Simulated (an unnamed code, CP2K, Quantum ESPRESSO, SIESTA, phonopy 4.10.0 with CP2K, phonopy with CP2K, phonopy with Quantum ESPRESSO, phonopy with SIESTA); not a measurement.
# PtS2 (P-3m1): frozen phonons in the unit cell, part 3 of 3

Is this structure of PtS2 (P-3m1) stable at the zone centre, and do the programs agree?

Quantum ESPRESSO 7.5; DFT LDA, scalar-relativistic, plane waves, JTH PAW pseudopotentials (first level; the others are named where they enter).

So far, highest optical zone-centre mode (no LO-TO term) (cm⁻¹): step 5 (from forces to phonons, Quantum ESPRESSO LDA (own cell)) 342; step 8 (from forces to phonons, SIESTA LDA SZP (own cell)) 370; step 12 (from forces to phonons, SIESTA LDA DZP (own cell)) 362.

### 15. Forces on displaced atoms, CP2K GFN1-xTB

Level of this step: GFN1-xTB tight binding, periodic (CP2K).

Contents of forces.py:

```python
import os
import numpy as np
from ase.io import read, write
from ase.calculators.cp2k import CP2K
from glob import glob

INP = '''&FORCE_EVAL
 &DFT
  &QS
   METHOD xTB
   EPS_DEFAULT 1E-12
   &XTB
    GFN_TYPE 1
    DO_EWALD T
    CHECK_ATOMIC_CHARGES F
   &END
  &END
  &POISSON
   &EWALD
    EWALD_TYPE SPME
    ALPHA 1.0
    GMAX 75
   &END
  &END
  &KPOINTS
   SCHEME MONKHORST-PACK 9 9 6
   GAMMA_CENTERED T
  &END
  &SCF
   EPS_SCF 1E-6
   SCF_GUESS ATOMIC
   ADDED_MOS 8
   &DIAGONALIZATION
   &END
   &MIXING
    METHOD BROYDEN_MIXING
    ALPHA 0.2
    NBUFFER 10
   &END
   &SMEAR
    METHOD FERMI_DIRAC
    ELECTRONIC_TEMPERATURE 300
   &END
  &END
 &END
&END'''

def calculator(label):
    return CP2K(command='mpirun -n 4 cp2k.psmp -s', label=label, xc=None, basis_set=None, basis_set_file=None, potential_file=None,
                pseudo_potential=None, cutoff=None, max_scf=200, poisson_solver=None, stress_tensor=False, print_level='MEDIUM', inp=INP)

forces = []
for name in sorted(glob('POSCAR-*')):
    atoms = read(name, format='vasp')
    atoms.calc = calculator(name.replace('POSCAR', 'disp'))
    forces.append(atoms.get_forces())
    print(name, 'energy', round(atoms.get_potential_energy(), 6), 'eV  largest force', round(float(abs(forces[-1]).max()), 5), 'eV/A', flush=True)
    atoms.calc.close()
np.save('forces.npy', np.array(forces))
```

Contents of POSCAR:

```
Pt S 
 1.0000000000000000
     3.5630773245676002    0.0000000000000000    0.0000000000000000
    -1.7815386872837995    3.0857154642900761    0.0000000000000000
     0.0000000000000000    0.0000000000000000    4.5323853999999999
 Pt  S  
   1   2
Direct
  0.0000000000000000  0.0000000000000000  0.0000000000000000
  0.3333333333333333  0.6666666666666665  0.2999522000000000
  0.6666666666666667  0.3333333333333333  0.7000478000000000
```

Contents of displace.py:

```python
import phonopy
from phonopy.interface.calculator import read_crystal_structure, write_supercells_with_displacements

cell, info = read_crystal_structure('POSCAR', interface_mode='vasp')
ph = phonopy.Phonopy(cell, supercell_matrix=[1, 1, 1], primitive_matrix='P')
ph.generate_displacements(distance=0.03)
write_supercells_with_displacements('vasp', ph.supercell, ph.supercells_with_displacements)
ph.save('phonopy_disp.yaml')
print(len(ph.supercells_with_displacements), 'displaced supercells of', len(ph.supercell), 'atoms')
```

On the command line:

```sh
> python displace.py
> python forces.py
```

The program printed:

```text
POSCAR-001 energy -323.498387 eV  largest force 0.31232 eV/A
POSCAR-002 energy -323.50208 eV  largest force 0.14755 eV/A
POSCAR-003 energy -323.50169 eV  largest force 0.16422 eV/A
```

Worked out from the results:

```yaml
net_force_left_over_by_displaced_cell: 0, 0, 0 eV/Å
```

The largest force components lie between 0.15 and 0.31 eV/Å.

### 16. From forces to phonons, CP2K GFN1-xTB

Contents of phonons.py:

```python
import numpy as np
import phonopy

ph = phonopy.load('phonopy_disp.yaml', produce_fc=False, is_nac=False)
f = np.load('forces.npy')
ph.forces = f - f.mean(axis=1, keepdims=True)
ph.produce_force_constants()
ph.symmetrize_force_constants()
ph.run_qpoints([[0, 0, 0]])
print('THz', np.round(ph.qpoints.frequencies[0], 3))
ph.set_irreps([0, 0, 0], degeneracy_tolerance=0.05)
ph.show_irreps()
```

On the command line:

```sh
> python phonons.py
```

The program printed:

```text
THz [-4.03  -4.03  -0.     0.     0.     6.399  7.166  7.166  8.186]

-------------------------------
  Irreducible representations
-------------------------------
q-point: [0. 0. 0.]
Point group: -3m
Point group at q-point: -3m

Original rotation matrices:

     1         2         3         4         5         6
 --------  --------  --------  --------  --------  --------
  1  0  0  -1  0  0   0 -1  0   0  1  0  -1  1  0   1 -1  0
  0  1  0   0 -1  0   1 -1  0  -1  1  0  -1  0  0   1  0  0
  0  0  1   0  0 -1   0  0  1   0  0 -1   0  0  1   0  0 -1

     7         8         9        10        11        12
 --------  --------  --------  --------  --------  --------
[...]
Transformation matrix:

 1.000  0.000  0.000
 0.000  1.000  0.000
 0.000  0.000  1.000

Rotation matrices after transformation matrix:

     E         i        C3        S6        C3        S6
 --------  --------  --------  --------  --------  --------
[...]
C2'       sgd       C2'       sgd       C2'       sgd
 --------  --------  --------  --------  --------  --------
[...]
1  0  0  -1  0  0   0 -1  0   0  1  0  -1  1  0   1 -1  0
  0  0 -1   0  0  1   0  0 -1   0  0  1   0  0 -1   0  0  1

Character table:

  1 (  -4.030): Eg
    ( 2,   0.0) ( 2,   0.0) ( 1, 180.0) ( 1, 180.0) ( 1, 180.0) ( 1, 180.0)
    ( 0,   0.0) ( 0,   0.0) ( 0,   0.0) ( 0,   0.0) ( 0,   0.0) ( 0,   0.0)

  3 (  -0.000): Not found. Try adjusting tolerance value in IRREPS.
    ( 3,   0.0) ( 3, 180.0) ( 0,   0.0) ( 0,   0.0) ( 0,   0.0) ( 0,   0.0)
[...]
6 (   6.399): A1g
[...]
7 (   7.166): Eu
[...]
9 (   8.186): A2u
    ( 1,   0.0) ( 1, 180.0) ( 1,   0.0) ( 1, 180.0) ( 1,   0.0) ( 1, 180.0)
    ( 1, 180.0) ( 1,   0.0) ( 1, 180.0) ( 1,   0.0) ( 1, 180.0) ( 1,   0.0)
```

Worked out from the results:

* highest optical zone-centre mode (no LO-TO term): 273.1 cm⁻¹
* lowest optical zone-centre mode: -134.4 cm⁻¹

No LO-TO term; unit eigenvectors of the mass-weighted matrix. Modes at Γ, with each element's share of the kinetic energy (negative means imaginary):

```tsv
mode	frequency (cm⁻¹)	Pt %	S %
1	-134.4	0	100
2	-134.4	0	100
3	0.0	75	25
4	0.0	75	25
5	0.0	75	25
6	213.4	0	100
7	239.0	25	75
8	239.0	25	75
9	273.1	25	75
```

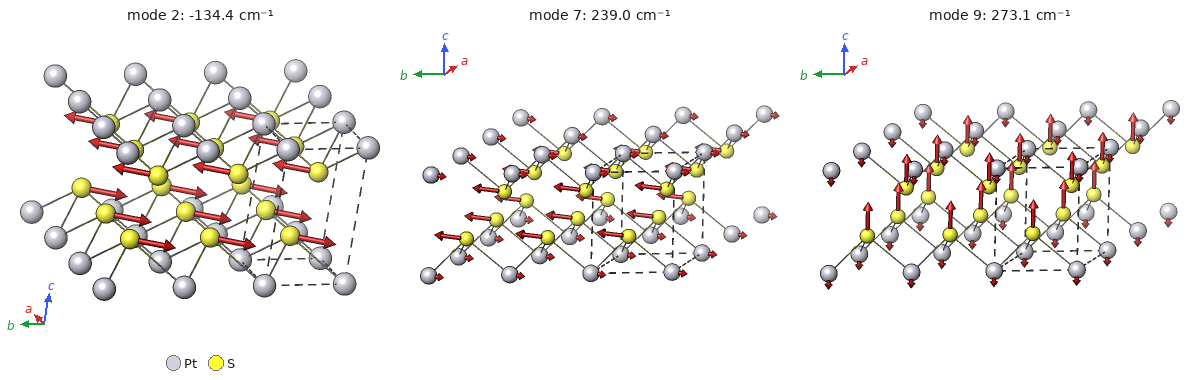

Displacement patterns of modes 2, 7 and 9 at Γ; arrows are exaggerated. Bonds to atoms that aren't drawn are left out. 3×3×1 cells are drawn. Some periodic images of atoms are drawn too.

The highest optical mode goes from 342 cm⁻¹ in the first level to 273 cm⁻¹ in the same cell, which was relaxed with LDA and not with GFN1-xTB. An imaginary mode of 134i cm⁻¹ appears.

### 17. Side by side: Quantum ESPRESSO LDA JTH PAW 40 (own cell) and CP2K GFN1-xTB

Modes are paired by rank here, not by symmetry.

Worked out from the results:

```yaml
root_mean_square_difference: 256.6 cm⁻¹
largest_difference: 428.5 cm⁻¹
```

Mode numbers are those of the first run; the acoustic modes at Γ are left out. Frequencies side by side, by row:

```tsv
q (reciprocal lattice)	mode	Quantum ESPRESSO LDA JTH PAW 40 (own cell) (cm⁻¹)	CP2K GFN1-xTB (cm⁻¹)
0 0 0	4	294.1	-134.4
0 0 0	5	294.1	-134.4
0 0 0	6	313.8	213.4
0 0 0	7	313.8	239
0 0 0	8	324.8	239
0 0 0	9	341.7	273.1
```

The largest difference on the solved modes is 428.5 cm⁻¹, 125 % of the first level's highest frequency, between 294 and 134i cm⁻¹ as paired by rank.

### 18. All levels side by side

Results are set side by side.

Optical modes at the zone centre, no LO-TO term. Levels:

```tsv
level	volume (Å³/atom)	highest (cm⁻¹)	median (cm⁻¹)	lowest optical (cm⁻¹)	imaginary modes
Quantum ESPRESSO LDA JTH PAW 40 (own cell)	16.61	341.7	313.8	294.1	0
SIESTA LDA SZP (own cell)	16.38	370.4	330.5	273.6	0
SIESTA LDA DZP (own cell)	16.27	361.8	313.8	257.8	0
CP2K GFN1-xTB	16.61	273.1	226.2	-134.4	2
```

The highest mode spans 273.1 to 370.4 cm⁻¹ over the rows.

### 19. Summary of results

| Property | Result |
| --- | --- |
| space group after relaxation | P-3m1 |
| highest and lowest optical mode, Quantum ESPRESSO LDA JTH PAW 40 (own cell) | 342 and 294 cm⁻¹ |
| highest and lowest optical mode, SIESTA LDA SZP (own cell) | 370 and 274 cm⁻¹ |
| highest and lowest optical mode, SIESTA LDA DZP (own cell) | 362 and 258 cm⁻¹ |
| highest and lowest optical mode, CP2K GFN1-xTB | 273 and -134 cm⁻¹ |
| highest optical zone-centre mode (no LO-TO term) (first level) | 341.7 cm⁻¹ |

In words: With Quantum ESPRESSO LDA the optical modes of PtS2 at the zone centre run from 294 to 342 cm⁻¹, so it is stable at Γ. Without the LO-TO term the highest polar mode is the transverse one. In the first level's cell, CP2K GFN1-xTB misses Quantum ESPRESSO LDA JTH PAW 40 by 75 % of its highest frequency (root mean square). Each in its own relaxed cell, SIESTA LDA SZP misses Quantum ESPRESSO LDA JTH PAW 40 by 5.7 %, and SIESTA LDA DZP, the farthest, misses it by 6.6 % of its highest frequency (root mean square). Of the further levels SIESTA LDA SZP (own cell) and SIESTA LDA DZP (own cell) stand closest, 4.3 % apart by the same measure. Imaginary modes count as negative numbers here; near zero a small change of the force constants moves a frequency far, so these shares overstate differences in soft modes and another measure could rank the levels otherwise. Where modes are paired by rank, a crossing of modes can hide larger changes than these shares show. Only CP2K GFN1-xTB has imaginary modes at the zone centre. No LO-TO term was added to the displaced-cell results, so polar modes near Γ lack their splitting. Fitted and semiempirical models are trusted only near the systems that they were fitted to. These are harmonic frequencies at zero temperature: anharmonic shifts and linewidths and thermal expansion are left out. Spin-orbit coupling is left out, which can matter for the heavy elements here.

[Host names and launcher messages were left out of these logs when they were recorded.]

[Logs are printed without paths, hosts, clocks, repeated set-up lines and the standing remarks that a program may print on its own settings, such as how far it seeks lower states.]

[Hosts, paths, dates, database ids (printed as entryN), source tags and the programs' standing remarks are cut or masked in the printed files.]
